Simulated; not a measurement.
**HfH2: energies, forces and stress near the listed structure**

Aim: see how energy, forces, stress and gap of HfH2 answer to moves of single atoms, random distortions, swapped elements, other functionals. Nothing is relaxed unless a step says so.

Program: an electronic-structure code. Level of theory: DFT PBEsol, scalar-relativistic, plane waves, PAW. These are calculated values, not measurements.

1 further run of the same task is left out (set aside as unsound or not needed).

**1. The system as given**

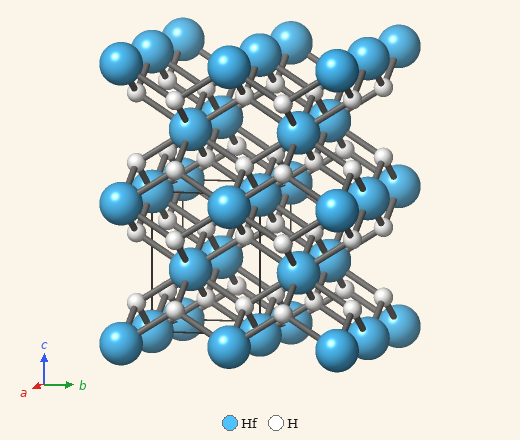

The starting structure, seen slightly off an axis (hafnium blue, hydrogen white). 2×2×2 cells are drawn. Atoms on the faces are drawn again on the opposite ones. The cell drawn here is the conventional one.

As a file:

```cif
data_structure
_symmetry_space_group_name_H-M 'P 1'
_symmetry_Int_Tables_number 1
_cell_length_a 3.2868
_cell_length_b 3.2868
_cell_length_c 3.2868
_cell_angle_alpha 116.112
_cell_angle_beta 116.112
_cell_angle_gamma 96.878
_cell_volume 26.38
loop_
_atom_site_label
_atom_site_type_symbol
_atom_site_fract_x
_atom_site_fract_y
_atom_site_fract_z
_atom_site_occupancy
Hf1 Hf 0.00000 0.00000 0.00000 1
H1 H 0.75000 0.25000 0.50000 1
H2 H 0.25000 0.75000 0.50000 1
```

The structure comes from the Crystallography Open Database.

**2. Another functional, on a distorted cell: r2SCAN**

What differs from the listed cell: strain xx, yy, zz, yz, xz, xy = +3.6, +3.6, +3.6, +0.0, +0.0, +0.0 %.

Contents of input.yaml:

```yaml
crystal:
  lattice:
    - [-1.80228221, 1.80228221, 2.259848395]
    - [1.80228221, -1.80228221, 2.259848395]
    - [1.80228221, 1.80228221, -2.259848395]
  atoms:
    - { symbol: Hf, position: [0.0, 0.0, 0.0] }
    - { symbol: H, position: [0.75, 0.25, 0.5] }
    - { symbol: H, position: [0.25, 0.75, 0.5] }
basis:
  ecutwfc: 500
kpoints:
  mp_grid: { grid: [16, 16, 16] }
hamiltonian:
  xc: r2scan
scf:
  occupations: { method: gaussian, width: 0.1 }
output:
  forces: true
  stress: true
  eigenvalues: true
```

What it wrote, shortened:

```text
Warning: RAYON_NUM_THREADS=1 ignored (pool sized by the plan → 1); use --threads N
[...]
Pseudopotentials: kind: paw
Pseudopotential: Hf, paw, valence charge 26, recommended cutoff 500 eV (meta_gga), Hf.paw
Pseudopotential: H, paw, valence charge 1, recommended cutoff 500 eV (meta_gga), H.paw
Functional definition: r2SCAN
[...]
Crystal: 3 atoms, lattice volume = 29.362 Å³
Basis set: ecut = 500 eV, 765 PW (Γ), exchange–correlation on 100×100×100 points (64 copies of the dense FFT grid, shifted against one another)
Bands: 18, of which v1, the nominal top of the filled ones, is band 14 counted from 1 (13 counted from 0)
Symmetry: 16 space group operations
Space group: I4/mmm (ITA 139), of the structure as read, at distance tolerance 3.1e-5 Å
k-points: 349 of 4096
[...]
SCF iter   1: F=—  HF=-15766.359864 eV  |F-HF|=—  |Δ(HF+E_count)|=         —  Δρ=6.55e-3  dr2=7.67e-3  dr2_τ=3.82e-2  ethr=1.77e-3  ⟨swp⟩=3.8  Hψ=24946  notcnv=0
[...]
SCF iter   7: F=-15766.369356 eV  HF=-15766.369356 eV  |F-HF|=1.37e-9  |Δ(HF+E_count)|=   8.22e-8  Δρ=1.12e-5  dr2=4.14e-8  dr2_τ=7.78e-10  ethr=3.57e-10  ⟨swp⟩=5.8  Hψ=28815  notcnv=0
[...]
SCF converged after 7 iterations
Free energy (F): -15766.369356 eV
[...]
E sigma→0 (E₀):  -15766.368212 eV
Entropy (-TS):   -0.002289 eV (-0.763 meV/atom)
Fermi energy:    16.410117 eV
[...]
--- Forces (eV/Å), atoms counted from 1 ---
  atom   1  Hf    -0.00000000     0.00000000     0.00000000
  atom   2  H      0.00000000     0.00000000     0.00000000
  atom   3  H      0.00000000     0.00000000     0.00000000
[...]
--- Stress (GPa, compression-positive) ---
      -15.607036       0.000000       0.000000
        0.000000     -15.607036       0.000000
        0.000000      -0.000000     -14.796590
  P = ⅓ Tr σ = -15.3369 GPa (-153.369 kbar)
--- Band table (eV; the first three rows and the last of 349) ---
  k-point 0: bands = ["-48.3631", "-16.2080", "-16.2080", "-16.1653", "3.1217", "3.2008", "3.2008", "3.2043", "3.2240", "3.2240", "3.2458", "5.0365", "14.6947", "15.9371", "15.9371", "16.8506", "18.0537", "19.3455"]
[...]
```

Run time: 10 s. Hardware: 1 thread of an x86-64 CPU, shared host; peak memory 0.57 GiB.

**3. Random moves and strain, cell strained**

The change: strain xx, yy, zz, yz, xz, xy = +7.1, +3.1, +4.5, +3.0, +0.8, +1.9 %; atoms moved by 0.25 Å root mean square, at most 0.27 Å.

Contents of input.yaml:

```yaml
crystal:
  lattice:
    - [-1.81091276, 1.82486564, 2.315447135]
    - [1.84693462, -1.69403564, 2.239835415]
    - [1.87789904, 1.76102192, -2.211107135]
  atoms:
    - { symbol: Hf, position: [-0.0048980475, -0.0850993126, -0.0039620472] }
    - { symbol: H, position: [0.6817678304, 0.2718598373, 0.4533525014] }
    - { symbol: H, position: [0.3231325102, 0.8132417684, 0.5506095457] }
basis:
  ecutwfc: 420
kpoints:
  mp_grid: { grid: [12, 12, 14] }
hamiltonian:
  xc: pbesol
scf:
  occupations: { method: gaussian, width: 0.1 }
output:
  forces: true
  stress: true
  eigenvalues: true
```

What it wrote, shortened:

```text
Warning: RAYON_NUM_THREADS=1 ignored (pool sized by the plan → 1); use --threads N
[...]
[... 1 set-up line as earlier in the session ...]
Pseudopotential: Hf, paw, valence charge 26, recommended cutoff 420 eV (normal), Hf.paw
Pseudopotential: H, paw, valence charge 1, recommended cutoff 420 eV (normal), H.paw
Functional definition: PBEsol
[...]
Crystal: 3 atoms, lattice volume = 30.385 Å³
Basis set: ecut = 420 eV, 591 PW (Γ), exchange–correlation on 48×48×48 points (8 copies of the dense FFT grid, shifted against one another)
Bands: 18, of which v1, the nominal top of the filled ones, is band 14 counted from 1 (13 counted from 0)
Symmetry: 1 space group operations
Space group: P1 (ITA 1), of the structure as read, at distance tolerance 3.1e-5 Å
k-points: 1012 of 2016 (time reversal used)
[...]
SCF iter   1: F=—  HF=-15630.125800 eV  |F-HF|=—  |Δ(HF+E_count)|=         —  Δρ=7.17e-3  dr2=1.08e-2  ethr=1.77e-3  ⟨swp⟩=3.8  Hψ=72883  notcnv=0
[...]
SCF iter   7: F=-15630.122898 eV  HF=-15630.122898 eV  |F-HF|=2.48e-8  |Δ(HF+E_count)|=   2.60e-8  Δρ=7.35e-6  dr2=1.87e-8  ethr=3.57e-10  ⟨swp⟩=5.0  Hψ=70153  notcnv=0
[...]
SCF converged after 7 iterations
Free energy (F): -15630.122898 eV
[...]
E sigma→0 (E₀):  -15630.121295 eV
Entropy (-TS):   -0.003206 eV (-1.069 meV/atom)
Fermi energy:    15.357058 eV
[...]
--- Forces (eV/Å), atoms counted from 1 ---
  atom   1  Hf     0.58429899    -0.99573381     1.39884395
  atom   2  H     -0.78565416     0.58066932    -0.21233716
  atom   3  H      0.20130941     0.41509689    -1.18654192
[...]
--- Stress (GPa, compression-positive) ---
      -16.531717       0.920060       3.870300
        0.920058      -9.620102      -1.711836
        3.870302      -1.711838     -14.422989
  P = ⅓ Tr σ = -13.5249 GPa (-135.249 kbar)
--- Band table (eV; the first three rows and the last of 1012) ---
  k-point 0: bands = ["-47.2665", "-15.8226", "-15.8048", "-15.7180", "2.6932", "2.7409", "2.7534", "2.7574", "2.7689", "2.7885", "2.8018", "5.0748", "12.7117", "14.9524", "15.3401", "16.7812", "18.1993", "18.4080"]
[...]
```

It took 24 s on 1 thread of an x86-64 CPU, shared host; peak memory 0.88 GiB.

**4. A single atom displaced**

Against the listed cell: atom 3 (H) moved by 0.38 Å.

Contents of input.yaml:

```yaml
crystal:
  lattice:
    - [-1.739, 1.739, 2.1805]
    - [1.739, -1.739, 2.1805]
    - [1.739, 1.739, -2.1805]
  atoms:
    - { symbol: Hf, position: [0.0, 0.0, 0.0] }
    - { symbol: H, position: [0.75, 0.25, 0.5] }
    - { symbol: H, position: [0.3074408933, 0.6694276673, 0.4426883266] }
basis:
  ecutwfc: 420
kpoints:
  mp_grid: { grid: [14, 14, 14] }
hamiltonian:
  xc: pbesol
scf:
  occupations: { method: gaussian, width: 0.1 }
output:
  forces: true
  stress: true
  eigenvalues: true
```

What it wrote, shortened:

```text
Warning: RAYON_NUM_THREADS=1 ignored (pool sized by the plan → 1); use --threads N
[...]
[... 4 set-up lines as earlier in the session ...]
[...]
Crystal: 3 atoms, lattice volume = 26.376 Å³
Basis set: ecut = 420 eV, 519 PW (Γ), exchange–correlation on 48×48×48 points (8 copies of the dense FFT grid, shifted against one another)
Bands: 18, of which v1, the nominal top of the filled ones, is band 14 counted from 1 (13 counted from 0)
[... 1 set-up line as earlier in the session ...]
Space group: P1 (ITA 1), of the structure as read, at distance tolerance 3.0e-5 Å
k-points: 1376 of 2744 (time reversal used)
[...]
SCF iter   1: F=—  HF=-15630.698491 eV  |F-HF|=—  |Δ(HF+E_count)|=         —  Δρ=7.86e-3  dr2=1.00e-2  ethr=1.77e-3  ⟨swp⟩=4.7  Hψ=102575  notcnv=0
[...]
SCF iter   7: F=-15630.695495 eV  HF=-15630.695495 eV  |F-HF|=3.95e-9  |Δ(HF+E_count)|=   4.46e-8  Δρ=4.58e-6  dr2=5.98e-9  ethr=3.57e-10  ⟨swp⟩=4.9  Hψ=99286  notcnv=0
[...]
SCF converged after 7 iterations
Free energy (F): -15630.695495 eV
[...]
E sigma→0 (E₀):  -15630.694197 eV
Entropy (-TS):   -0.002595 eV (-0.865 meV/atom)
Fermi energy:    18.048067 eV
[...]
--- Forces (eV/Å), atoms counted from 1 ---
  atom   1  Hf    -1.13131970     0.50536848    -0.36177094
  atom   2  H     -0.19539592     0.11573529     0.03389074
  atom   3  H      1.32675484    -0.62112260     0.32786425
[...]
--- Stress (GPa, compression-positive) ---
        1.173835       0.679966       7.113994
        0.679966      -4.023834       3.569661
        7.113994       3.569661      -1.440071
  P = ⅓ Tr σ = -1.4300 GPa (-14.300 kbar)
--- Band table (eV; the first three rows and the last of 1376) ---
  k-point 0: bands = ["-44.3025", "-12.8060", "-12.8014", "-12.7365", "5.6333", "5.7275", "5.7408", "5.7499", "5.7699", "5.7745", "5.8010", "6.8702", "15.9473", "17.6499", "18.4133", "18.8227", "19.9217", "21.3487"]
[...]
```

Wall time 26 s (1 thread of an x86-64 CPU, shared host); peak memory 0.99 GiB.

**5. One element swapped, cell strained: Hf → Os, first probe**

Against the listed cell: Os takes all sites of Hf, and lengths are scaled by 0.922 as a first guess of the size; strain xx, yy, zz, yz, xz, xy = +4.1, +4.1, +4.1, +0.0, +0.0, +0.0 %.

Contents of input.yaml:

```yaml
crystal:
  lattice:
    - [-1.6681928508, 1.6681928508, 2.0917162227]
    - [1.6681928508, -1.6681928508, 2.0917162227]
    - [1.6681928508, 1.6681928508, -2.0917162227]
  atoms:
    - { symbol: Os, position: [0.0, 0.0, 0.0] }
    - { symbol: H, position: [0.75, 0.25, 0.5] }
    - { symbol: H, position: [0.25, 0.75, 0.5] }
basis:
  ecutwfc: 420
kpoints:
  mp_grid: { grid: [8, 8, 8] }
hamiltonian:
  xc: pbesol
scf:
  occupations: { method: gaussian, width: 0.1 }
output:
  forces: true
  stress: true
  eigenvalues: true
```

What it wrote, shortened:

```text
[...]
SCF converged after 6 iterations
Free energy (F): -11280.261562 eV
[...]
E sigma→0 (E₀):  -11280.254296 eV
Entropy (-TS):   -0.014533 eV (-4.844 meV/atom)
Fermi energy:    15.862907 eV
[...]
--- Forces (eV/Å), atoms counted from 1 ---
  atom   1  Os    -0.00000000     0.00000000    -0.00000000
  atom   2  H      0.00000000     0.00000000     0.00000000
  atom   3  H      0.00000000    -0.00000000     0.00000000
[...]
--- Stress (GPa, compression-positive) ---
      -27.990005       0.000000      -0.000000
        0.000000     -27.990005      -0.000000
       -0.000000      -0.000000     -19.001404
  P = ⅓ Tr σ = -24.9938 GPa (-249.938 kbar)
--- Band table (eV; the first three rows and the last of 59) ---
  k-point 0: bands = ["-70.0965", "-29.4830", "-29.4830", "-29.4087", "3.6903", "12.8038", "12.8038", "13.4760", "14.4634", "15.5366", "15.6852", "29.1534", "29.4048"]
[...]
```

Run time: 0.71 s. Hardware: 1 thread of an x86-64 CPU, shared host; peak memory 0.35 GiB.

**6. Substitution of an element, cell strained: Hf → Os**

Edit input.yaml of step 5 so:

```diff
@@ -12,3 +12,3 @@
 kpoints:
-  mp_grid: { grid: [8, 8, 8] }
+  mp_grid: { grid: [18, 18, 18] }
 hamiltonian:
```

What it wrote, shortened:

```text
Warning: RAYON_NUM_THREADS=1 ignored (pool sized by the plan → 1); use --threads N
[...]
[... 1 set-up line as earlier in the session ...]
Pseudopotential: Os, paw, valence charge 16, recommended cutoff 420 eV (normal), Os.paw
[... 2 set-up lines as earlier in the session ...]
[...]
Crystal: 3 atoms, lattice volume = 23.284 Å³
Basis set: ecut = 420 eV, 475 PW (Γ), exchange–correlation on 48×48×48 points (8 copies of the dense FFT grid, shifted against one another)
Bands: 13, of which v1, the nominal top of the filled ones, is band 9 counted from 1 (8 counted from 0)
[... 1 set-up line as earlier in the session ...]
Space group: I4/mmm (ITA 139), of the structure as read, at distance tolerance 2.9e-5 Å
k-points: 480 of 5832
[...]
SCF iter   1: F=—  HF=-11280.265135 eV  |F-HF|=—  |Δ(HF+E_count)|=         —  Δρ=1.27e-2  dr2=2.28e-2  ethr=1.77e-3  ⟨swp⟩=4.6  Hψ=30028  notcnv=0
[...]
SCF iter   6: F=-11280.258488 eV  HF=-11280.258488 eV  |F-HF|=1.36e-9  |Δ(HF+E_count)|=   4.60e-9  Δρ=6.21e-6  dr2=2.80e-9  ethr=5.56e-10  ⟨swp⟩=4.9  Hψ=25513  notcnv=0
[...]
SCF converged after 6 iterations
Free energy (F): -11280.258488 eV
[...]
E sigma→0 (E₀):  -11280.251965 eV
Entropy (-TS):   -0.013046 eV (-4.349 meV/atom)
Fermi energy:    15.856818 eV
[...]
--- Forces (eV/Å), atoms counted from 1 ---
  atom   1  Os    -0.00000000     0.00000000    -0.00000000
  atom   2  H      0.00000000     0.00000000     0.00000000
  atom   3  H      0.00000000     0.00000000     0.00000000
[...]
--- Stress (GPa, compression-positive) ---
      -27.205573      -0.000000       0.000000
       -0.000000     -27.205573       0.000000
       -0.000000      -0.000000     -20.302615
  P = ⅓ Tr σ = -24.9046 GPa (-249.046 kbar)
--- Band table (eV; the first three rows and the last of 480) ---
  k-point 0: bands = ["-70.0927", "-29.4761", "-29.4761", "-29.4121", "3.6879", "12.7997", "12.7997", "13.4836", "14.4689", "15.5394", "15.6776", "29.1526", "29.4075"]
[...]
```

Run time: 3.9 s. Hardware: 1 thread of an x86-64 CPU, shared host; peak memory 0.47 GiB.

**7. Results**

```
step                                                case  energy (meV/atom)  pressure (GPa)  largest force (eV/Å)  gap on the mesh (eV)
   2     another functional, on a distorted cell: r2SCAN                n/a           -15.3                  0.00                  0.00
   3              random moves and strain, cell strained               +0.0           -13.5                  1.81                  0.00
   4                             a single atom displaced            -191.0*            -1.4                  1.50                  0.00
   6  substitution of an element, cell strained: Hf → Os                n/a           -24.9                  0.00                  0.00
```

Energies are counted from step 3, with the smearing taken to zero; a star marks another k mesh, which can shift energies by itself, so starred rows don't rank against the others. Other atoms or functionals have another zero of energy (n/a). A gap of 0.00 means none on the mesh at this level.

**Reading.** Among the distorted cells of the listed formula and level the largest force, 1.81 eV/Å, acts on Hf1 in step 3. The distorted cells of the listed formula and level show no gap on the mesh. Spin-orbit coupling is left out for Hf, Os.
